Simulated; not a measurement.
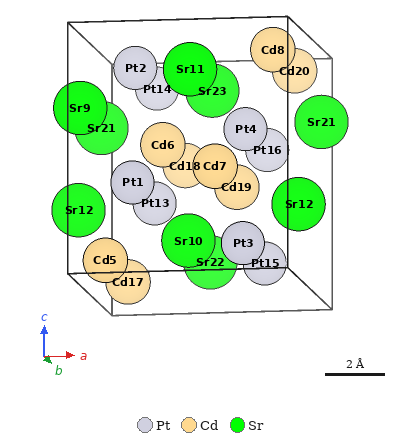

The input geometry (spheres-only view of the cell of the calculation, seen at an oblique angle; atoms are numbered from 1 in the order of the input).

# Run report: Sr7Cd8Pt8, nudged elastic band (part 1 of 3)

The run: nudged elastic band of Sr7Cd8Pt8 (defect cell, 23 atoms in the cell). Method and program: DFT with PBE, PAW plane waves, no spin polarisation.

The structure derives from an entry of the Crystallography Open Database. Figures and captions count atoms from 1; the log counts them from 0 in places.

The input:
```yaml
crystal:
  lattice:
    - [7.668786, 0.0, 0.0]
    - [0.0, 9.065908, 0.0]
    - [0.0, 0.0, 8.745481]
  atoms:
    - { symbol: Pt, position: [0.26902523, 0.12411539, 0.37738688] }
    - { symbol: Pt, position: [0.23135371, 0.3750499, 0.87634579] }
    - { symbol: Pt, position: [0.77097667, 0.1228191, 0.1236352] }
    - { symbol: Pt, position: [0.73114338, 0.3797615, 0.62128074] }
    - { symbol: Cd, position: [0.14590308, 0.12491447, 0.07066032] }
    - { symbol: Cd, position: [0.35724242, 0.37314125, 0.56699293] }
    - { symbol: Cd, position: [0.64398593, 0.12713039, 0.43353694] }
    - { symbol: Cd, position: [0.85679636, 0.37418529, 0.93385385] }
    - { symbol: Sr, position: [0.03137477, 0.12658081, 0.67994825] }
    - { symbol: Sr, position: [0.47296398, 0.37443936, 0.18302764] }
    - { symbol: Sr, position: [0.53106293, 0.12291126, 0.82180446] }
    - { symbol: Sr, position: [0.97298707, 0.37723975, 0.31647331] }
    - { symbol: Pt, position: [0.26902324, 0.62502346, 0.3777209] }
    - { symbol: Pt, position: [0.23000147, 0.87341019, 0.87725567] }
    - { symbol: Pt, position: [0.76961696, 0.62469916, 0.12649811] }
    - { symbol: Pt, position: [0.72992273, 0.87751461, 0.62144474] }
    - { symbol: Cd, position: [0.14839165, 0.62400374, 0.06784402] }
    - { symbol: Cd, position: [0.3578133, 0.87524678, 0.56813679] }
    - { symbol: Cd, position: [0.64324039, 0.62304006, 0.43304588] }
    - { symbol: Cd, position: [0.85516686, 0.87526432, 0.9333692] }
    - { symbol: Sr, position: [0.02808529, 0.62093292, 0.68306625] }
    - { symbol: Sr, position: [0.47187735, 0.87562859, 0.17985665] }
    - { symbol: Sr, position: [0.53061142, 0.62719019, 0.82089875] }
kpoints:
  mp_grid: { grid: [2, 2, 2] }
magnetization:
  spin_polarized: false
scf:
  occupations: { method: fermi_dirac, width: 0.05 }
hamiltonian:
  pseudopotentials: { kind: paw }
  xc: pbe
basis:
  ecutwfc: 420
neb:
  images: 3
  relax_end_points: true
  climbing: true
  f_tol: 0.05
  max_iterations: 40
  order_check: false
  final_atoms:
    - { symbol: Pt, position: [0.26902523, 0.12411539, 0.37738688] }
    - { symbol: Pt, position: [0.23135371, 0.3750499, 0.87634579] }
    - { symbol: Pt, position: [0.77097667, 0.1228191, 0.1236352] }
    - { symbol: Pt, position: [0.73114338, 0.3797615, 0.62128074] }
    - { symbol: Cd, position: [0.14590308, 0.12491447, 0.07066032] }
    - { symbol: Cd, position: [0.35724242, 0.37314125, 0.56699293] }
    - { symbol: Cd, position: [0.64398593, 0.12713039, 0.43353694] }
    - { symbol: Cd, position: [0.85679636, 0.37418529, 0.93385385] }
    - { symbol: Sr, position: [-0.02999437, -0.12399008, 0.31904914] }
    - { symbol: Sr, position: [0.47296398, 0.37443936, 0.18302764] }
    - { symbol: Sr, position: [0.53106293, 0.12291126, 0.82180446] }
    - { symbol: Sr, position: [0.97298707, 0.37723975, 0.31647331] }
    - { symbol: Pt, position: [0.26902324, 0.62502346, 0.3777209] }
    - { symbol: Pt, position: [0.23000147, 0.87341019, 0.87725567] }
    - { symbol: Pt, position: [0.76961696, 0.62469916, 0.12649811] }
    - { symbol: Pt, position: [0.72992273, 0.87751461, 0.62144474] }
    - { symbol: Cd, position: [0.14839165, 0.62400374, 0.06784402] }
    - { symbol: Cd, position: [0.3578133, 0.87524678, 0.56813679] }
    - { symbol: Cd, position: [0.64324039, 0.62304006, 0.43304588] }
    - { symbol: Cd, position: [0.85516686, 0.87526432, 0.9333692] }
    - { symbol: Sr, position: [0.02808529, 0.62093292, 0.68306625] }
    - { symbol: Sr, position: [0.47187735, 0.87562859, 0.17985665] }
    - { symbol: Sr, position: [0.53061142, 0.62719019, 0.82089875] }
```

Hardware: 4 threads of Intel Xeon (Granite Rapids), 96 GiB of memory available, shared host.

Command:
```bash
dft run input.yaml --threads 4 --pin off --max-ram 8192MiB --backend cpu --events-out ev --progress --plain --runs-dir out
```

What the program printed:
```
Warning: neb: disabling space-group detection — the band's intermediate images generally break the endpoint symmetry, so no spatial operation reduces the k-mesh or symmetrises the density, except that a semilocal band can use its path's symmetry ahead of convergence; time reversal is kept, so that k and −k are solved as one point where they differ and the mesh holds both, and exact exchange and, on two spinor components, a DFT+U term hold to it where the run has them: on two components no moment then forms, and a state that bears one, which a typed moment (crystal.atoms[].spin; refused beside efield: under a hybrid functional) reaches, can lie lower, under hf by electronvolts; crystal.symmetry.detect: false (a key that needs symmetry detection or time reversal refuses this as the deck is read) with time_reversal: false beside it drops time reversal too
Engine: dft, x86_64-unknown-linux-gnu
Pseudopotentials: kind: paw
Pseudopotential: Pt, paw, valence charge 18, recommended cutoff 420 eV (normal), Pt.paw
Pseudopotential: Cd, paw, valence charge 20, recommended cutoff 420 eV (normal), Cd.paw
Pseudopotential: Sr, paw, valence charge 10, recommended cutoff 420 eV (normal), Sr.paw
Functional definition: PBE
  parameter kappa = 0.804
  parameter beta = 0.06672455060314922
  exchange = pbe_x(kappa = kappa, mu = beta*pi^2/3)
  correlation = pbe_c(beta = beta)
parallel-image band execution: 3 concurrent image workers
NEB image 0
Crystal: 23 atoms, lattice volume = 608.025 Å³
Basis set: ecut = 420 eV, 11859 PW (Γ), exchange–correlation on 108×128×120 points (8 copies of the dense FFT grid, shifted against one another)
Bands: 225, of which v1, the nominal top of the filled ones, is band 187 counted from 1 (186 counted from 0)
Symmetry: 1 space group operations
k-points: 8
Non-local potential: Pt, projectors of the file, l = 0: 3, l = 1: 2, l = 2: 2, l = 3: 1
Non-local potential: Cd, projectors of the file, l = 0: 3, l = 1: 2, l = 2: 2, l = 3: 1
Non-local potential: Sr, projectors of the file, l = 0: 3, l = 1: 2, l = 2: 2
PAW form: soft (Blöchl's): semilocal exchange-correlation on the pseudo side does not see the compensation charge
PAW one-centre angular grid: Pt, 590 points (default); XC on 64 Gauss nodes
PAW one-centre angular grid: Cd, 590 points (default); XC on 64 Gauss nodes
PAW one-centre angular grid: Sr, 110 points (default); XC on 64 Gauss nodes
Initial density: superposition of atomic densities (neutral atoms: chi_scale 0, normalization atom), corrected by the library's trained network
Initial wavefunctions: pseudopotential atomic-orbital guess
Functional: x = pbe(κ = 0.804, μ = 0.2195149727645171), c = pbe(β = 0.06672455060314922)
SCF iter   1: F=—  HF=-191042.403569 eV  |F-HF|=—  |Δ(HF+E_count)|=         —  Δρ=1.90e-3  dr2=4.36e-2  ethr=1.77e-3  ⟨swp⟩=6.1  Hψ=6898  notcnv=0  defer=173
preconditioner: auto → LDOS  [metal: Δε(μ)=0.010 eV  Ē_g=10.220 eV  σ=0.050 eV  W_gap=0.05  n_scr=154 (ndim 8)  ℏωp=22.9 eV  f_vac=0.035  D(μ)=11.35/eV (n_scr^D=72)  β→1.0]
SCF iter   2: F=—  HF=-191042.417305 eV  |F-HF|=—  |Δ(HF+E_count)|=   1.37e-2  Δρ=1.15e-3  dr2=1.01e-2  ethr=1.17e-5  ⟨swp⟩=3.4  Hψ=3753  notcnv=0  defer=177
SCF iter   3: F=—  HF=-191042.416003 eV  |F-HF|=—  |Δ(HF+E_count)|=   1.30e-3  Δρ=4.95e-4  dr2=2.91e-3  ethr=2.71e-6  ⟨swp⟩=2.0  Hψ=2807  notcnv=0  defer=177
SCF iter   4: F=—  HF=-191042.415552 eV  |F-HF|=—  |Δ(HF+E_count)|=   4.51e-4  Δρ=1.53e-4  dr2=2.49e-4  ethr=7.77e-7  ⟨swp⟩=2.0  Hψ=2063  notcnv=0  defer=177
SCF iter   5: F=—  HF=-191042.415383 eV  |F-HF|=—  |Δ(HF+E_count)|=   1.69e-4  Δρ=4.11e-5  dr2=1.56e-5  ethr=6.66e-8  ⟨swp⟩=2.0  Hψ=2259  notcnv=0  defer=177
SCF iter   6: F=—  HF=-191042.416269 eV  |F-HF|=—  |Δ(HF+E_count)|=   8.86e-4  Δρ=1.36e-5  dr2=1.44e-6  ethr=4.18e-9  ⟨swp⟩=2.0  Hψ=3061  notcnv=0  defer=177
SCF iter   7: F=—  HF=-191042.416269 eV  |F-HF|=—  |Δ(HF+E_count)|=   4.57e-7  Δρ=5.37e-6  dr2=2.95e-7  ethr=3.85e-10  ⟨swp⟩=2.0  Hψ=2568  notcnv=0  defer=177
SCF iter   8: F=-191042.416269 eV  HF=-191042.416269 eV  |F-HF|=7.10e-9  |Δ(HF+E_count)|=   1.45e-8  Δρ=1.57e-6  dr2=2.33e-8  ethr=2.67e-11  ⟨swp⟩=4.4  Hψ=5769  notcnv=0
SCF 1 converged in 8 iterations: F = -191042.416269 eV  dr2 = 2.33e-8
  greatest PAW one-centre occupation: 1.000 electrons in one spin orbital (limit 2), on the Cd atom at site 5 (counted from 0), in its partial waves of l = 0
NSCF: frozen V_eff on 8 k-points
NEB image 4
SCF iter   1: F=—  HF=-191042.417522 eV  |F-HF|=—  |Δ(HF+E_count)|=         —  Δρ=1.92e-3  dr2=4.45e-2  ethr=1.77e-3  ⟨swp⟩=6.2  Hψ=6942  notcnv=0  defer=170
preconditioner: auto → LDOS  [metal: Δε(μ)=0.061 eV  Ē_g=10.219 eV  σ=0.050 eV  W_gap=0.28  n_scr=154 (ndim 8)  ℏωp=22.9 eV  f_vac=0.036  D(μ)=11.45/eV (n_scr^D=72)  β→1.0]
SCF iter   2: F=—  HF=-191042.429844 eV  |F-HF|=—  |Δ(HF+E_count)|=   1.23e-2  Δρ=1.18e-3  dr2=1.03e-2  ethr=1.19e-5  ⟨swp⟩=3.4  Hψ=3876  notcnv=0  defer=173
SCF iter   3: F=—  HF=-191042.428462 eV  |F-HF|=—  |Δ(HF+E_count)|=   1.38e-3  Δρ=4.87e-4  dr2=2.82e-3  ethr=2.76e-6  ⟨swp⟩=2.0  Hψ=2806  notcnv=0  defer=173
SCF iter   4: F=—  HF=-191042.428042 eV  |F-HF|=—  |Δ(HF+E_count)|=   4.19e-4  Δρ=1.44e-4  dr2=2.22e-4  ethr=7.55e-7  ⟨swp⟩=2.0  Hψ=2062  notcnv=0  defer=173
SCF iter   5: F=—  HF=-191042.427994 eV  |F-HF|=—  |Δ(HF+E_count)|=   4.81e-5  Δρ=3.91e-5  dr2=1.37e-5  ethr=5.92e-8  ⟨swp⟩=2.0  Hψ=2260  notcnv=0  defer=173
SCF iter   6: F=—  HF=-191042.428820 eV  |F-HF|=—  |Δ(HF+E_count)|=   8.26e-4  Δρ=1.29e-5  dr2=1.30e-6  ethr=3.68e-9  ⟨swp⟩=2.0  Hψ=3061  notcnv=0  defer=173
SCF iter   7: F=—  HF=-191042.428821 eV  |F-HF|=—  |Δ(HF+E_count)|=   4.64e-7  Δρ=5.10e-6  dr2=2.53e-7  ethr=3.46e-10  ⟨swp⟩=2.0  Hψ=2565  notcnv=0  defer=173
SCF iter   8: F=-191042.428821 eV  HF=-191042.428821 eV  |F-HF|=5.01e-9  |Δ(HF+E_count)|=   1.67e-8  Δρ=1.46e-6  dr2=1.99e-8  ethr=2.67e-11  ⟨swp⟩=4.4  Hψ=5747  notcnv=0
SCF 2 converged in 8 iterations: F = -191042.428821 eV  dr2 = 1.99e-8
[... from here on the iterations of each SCF are left out, up to the last one ...]
NSCF: frozen V_eff on 8 k-points
NEB end point (image 0): max|allowed force component| = 3.292e-1 eV/Å (the criterion of neb.relax_end_points is 1.000e-2)
NEB end point (image 4): max|allowed force component| = 4.465e-1 eV/Å (the criterion of neb.relax_end_points is 1.000e-2)
NEB image 0, for its relaxation
Initial density: handed on by an earlier stage of this run
Initial wavefunctions: those handed on with the density
preconditioner: auto → LDOS  [metal: Δε(μ)=0.015 eV  Ē_g=10.225 eV  σ=0.050 eV  W_gap=0.07  n_scr=154 (ndim 8)  ℏωp=22.9 eV  f_vac=0.036  D(μ)=11.40/eV (n_scr^D=72)  β→1.0]
SCF 3 converged in 2 iterations: F = -191042.416269 eV  dr2 = 1.37e-8
NEB image 0, for its relaxation
preconditioner: auto → LDOS  [metal: Δε(μ)=0.023 eV  Ē_g=10.229 eV  σ=0.050 eV  W_gap=0.12  n_scr=154 (ndim 8)  ℏωp=22.9 eV  f_vac=0.034  D(μ)=11.65/eV (n_scr^D=72)  β→1.0]
SCF 4 converged in 10 iterations: F = -191042.695344 eV  dr2 = 8.18e-9
NEB image 0, for its relaxation
preconditioner: auto → LDOS  [metal: Δε(μ)=0.033 eV  Ē_g=10.232 eV  σ=0.050 eV  W_gap=0.16  n_scr=154 (ndim 8)  ℏωp=22.9 eV  f_vac=0.035  D(μ)=12.04/eV (n_scr^D=72)  β→1.0]
SCF 5 converged in 7 iterations: F = -191042.716117 eV  dr2 = 6.48e-8
NEB image 0, for its relaxation
preconditioner: auto → LDOS  [metal: Δε(μ)=0.032 eV  Ē_g=10.232 eV  σ=0.050 eV  W_gap=0.16  n_scr=154 (ndim 8)  ℏωp=22.9 eV  f_vac=0.034  D(μ)=11.83/eV (n_scr^D=72)  β→1.0]
SCF 6 converged in 7 iterations: F = -191042.718466 eV  dr2 = 3.64e-8
NEB image 0, for its relaxation
preconditioner: auto → LDOS  [metal: Δε(μ)=0.039 eV  Ē_g=10.232 eV  σ=0.050 eV  W_gap=0.19  n_scr=154 (ndim 8)  ℏωp=22.9 eV  f_vac=0.034  D(μ)=11.73/eV (n_scr^D=72)  β→1.0]
SCF 7 converged in 6 iterations: F = -191042.719291 eV  dr2 = 6.61e-8
NEB image 0
preconditioner: auto → LDOS  [metal: Δε(μ)=0.038 eV  Ē_g=10.232 eV  σ=0.050 eV  W_gap=0.19  n_scr=154 (ndim 8)  ℏωp=22.9 eV  f_vac=0.035  D(μ)=11.73/eV (n_scr^D=72)  β→1.0]
SCF 8 converged in 2 iterations: F = -191042.719291 eV  dr2 = 9.00e-8
NSCF: frozen V_eff on 8 k-points
NEB end point (image 0): relaxed in 32 SCF iterations, 0.303022 eV lower, largest move of an atom 0.191 Å; not tested for a saddle point
NEB image 4, for its relaxation
preconditioner: auto → LDOS  [metal: Δε(μ)=0.063 eV  Ē_g=10.225 eV  σ=0.050 eV  W_gap=0.29  n_scr=154 (ndim 8)  ℏωp=22.9 eV  f_vac=0.037  D(μ)=11.51/eV (n_scr^D=72)  β→1.0]
SCF 9 converged in 2 iterations: F = -191042.428821 eV  dr2 = 1.19e-8
NEB image 4, for its relaxation
preconditioner: auto → LDOS  [metal: Δε(μ)=0.021 eV  Ē_g=10.229 eV  σ=0.050 eV  W_gap=0.11  n_scr=154 (ndim 8)  ℏωp=22.9 eV  f_vac=0.034  D(μ)=11.61/eV (n_scr^D=72)  β→1.0]
SCF 10 converged in 9 iterations: F = -191042.694967 eV  dr2 = 8.65e-8
NEB image 4, for its relaxation
preconditioner: auto → LDOS  [metal: Δε(μ)=0.038 eV  Ē_g=10.232 eV  σ=0.050 eV  W_gap=0.19  n_scr=154 (ndim 8)  ℏωp=22.9 eV  f_vac=0.035  D(μ)=11.94/eV (n_scr^D=72)  β→1.0]
SCF 11 converged in 8 iterations: F = -191042.718138 eV  dr2 = 1.97e-8
NEB image 4, for its relaxation
preconditioner: auto → LDOS  [metal: Δε(μ)=0.038 eV  Ē_g=10.232 eV  σ=0.050 eV  W_gap=0.18  n_scr=154 (ndim 8)  ℏωp=22.9 eV  f_vac=0.034  D(μ)=11.74/eV (n_scr^D=72)  β→1.0]
SCF 12 converged in 7 iterations: F = -191042.719155 eV  dr2 = 9.11e-9
NEB image 4, for its relaxation
preconditioner: auto → LDOS  [metal: Δε(μ)=0.038 eV  Ē_g=10.232 eV  σ=0.050 eV  W_gap=0.19  n_scr=154 (ndim 8)  ℏωp=22.9 eV  f_vac=0.034  D(μ)=11.73/eV (n_scr^D=72)  β→1.0]
SCF 13 converged in 5 iterations: F = -191042.719305 eV  dr2 = 5.85e-8
NEB image 4
preconditioner: auto → LDOS  [metal: Δε(μ)=0.038 eV  Ē_g=10.232 eV  σ=0.050 eV  W_gap=0.19  n_scr=154 (ndim 8)  ℏωp=22.9 eV  f_vac=0.034  D(μ)=11.72/eV (n_scr^D=72)  β→1.0]
SCF 14 converged in 2 iterations: F = -191042.719305 eV  dr2 = 3.99e-8
NSCF: frozen V_eff on 8 k-points
NEB end point (image 4): relaxed in 31 SCF iterations, 0.290485 eV lower, largest move of an atom 0.184 Å; not tested for a saddle point
NEB image 1
preconditioner: auto → LDOS  [metal: Δε(μ)=0.015 eV  Ē_g=10.220 eV  σ=0.050 eV  W_gap=0.07  n_scr=154 (ndim 8)  ℏωp=22.9 eV  f_vac=0.031  D(μ)=10.54/eV (n_scr^D=56)  β→1.0]
SCF 15 converged in 8 iterations: F = -191042.058581 eV  dr2 = 3.15e-8
NEB image 2
preconditioner: auto → LDOS  [metal: Δε(μ)=0.031 eV  Ē_g=10.226 eV  σ=0.050 eV  W_gap=0.15  n_scr=154 (ndim 8)  ℏωp=22.9 eV  f_vac=0.036  D(μ)=10.27/eV (n_scr^D=48)  β→1.0]
SCF 16 converged in 8 iterations: F = -191041.361746 eV  dr2 = 1.49e-8
NEB image 3
SCF 17 converged in 8 iterations: F = -191042.059043 eV  dr2 = 3.15e-8
NEB iter   1: max|band force component| = 1.043e0 eV/Å  barrier→ = 1.3575 eV  barrier← = 1.3576 eV  Δτ_max = 0.2000 Å  (44 SCF iters)
NEB image 1
preconditioner: auto → LDOS  [metal: Δε(μ)=0.034 eV  Ē_g=10.232 eV  σ=0.050 eV  W_gap=0.17  n_scr=154 (ndim 8)  ℏωp=22.9 eV  f_vac=0.033  D(μ)=13.07/eV (n_scr^D=80)  β→1.0]
SCF 18 converged in 9 iterations: F = -191042.263270 eV  dr2 = 2.57e-8
NEB image 2
preconditioner: auto → LDOS  [metal: Δε(μ)=0.038 eV  Ē_g=10.235 eV  σ=0.050 eV  W_gap=0.18  n_scr=154 (ndim 8)  ℏωp=22.9 eV  f_vac=0.038  D(μ)=11.99/eV (n_scr^D=72)  β→1.0]
SCF 19 converged in 9 iterations: F = -191041.786003 eV  dr2 = 4.38e-8
NEB image 3
SCF 20 converged in 9 iterations: F = -191042.263377 eV  dr2 = 2.56e-8
NEB iter   2: max|band force component| = 5.738e-1 eV/Å  barrier→ = 0.9333 eV  barrier← = 0.9333 eV  Δτ_max = 0.1017 Å  (27 SCF iters)
NEB image 1
preconditioner: auto → LDOS  [metal: Δε(μ)=0.028 eV  Ē_g=10.227 eV  σ=0.050 eV  W_gap=0.14  n_scr=154 (ndim 8)  ℏωp=22.9 eV  f_vac=0.032  D(μ)=12.53/eV (n_scr^D=80)  β→1.0]
SCF 21 converged in 8 iterations: F = -191042.289117 eV  dr2 = 1.60e-8
NEB image 2
preconditioner: auto → LDOS  [metal: Δε(μ)=0.036 eV  Ē_g=10.226 eV  σ=0.050 eV  W_gap=0.18  n_scr=154 (ndim 8)  ℏωp=22.9 eV  f_vac=0.036  D(μ)=11.52/eV (n_scr^D=72)  β→1.0]
SCF 22 converged in 8 iterations: F = -191041.863981 eV  dr2 = 3.52e-8
NEB image 3
SCF 23 converged in 8 iterations: F = -191042.289232 eV  dr2 = 1.60e-8
NEB iter   3: max|band force component| = 8.170e-2 eV/Å  barrier→ = 0.8553 eV  barrier← = 0.8553 eV  CI = image 2  Δτ_max = 0.0257 Å  (24 SCF iters)
```

Timing: the run behind this (23 atoms in its input) took 4 min of wall time on 4 threads of Intel Xeon 6975P-C (Granite Rapids). The machine was shared, and the program was a development build.
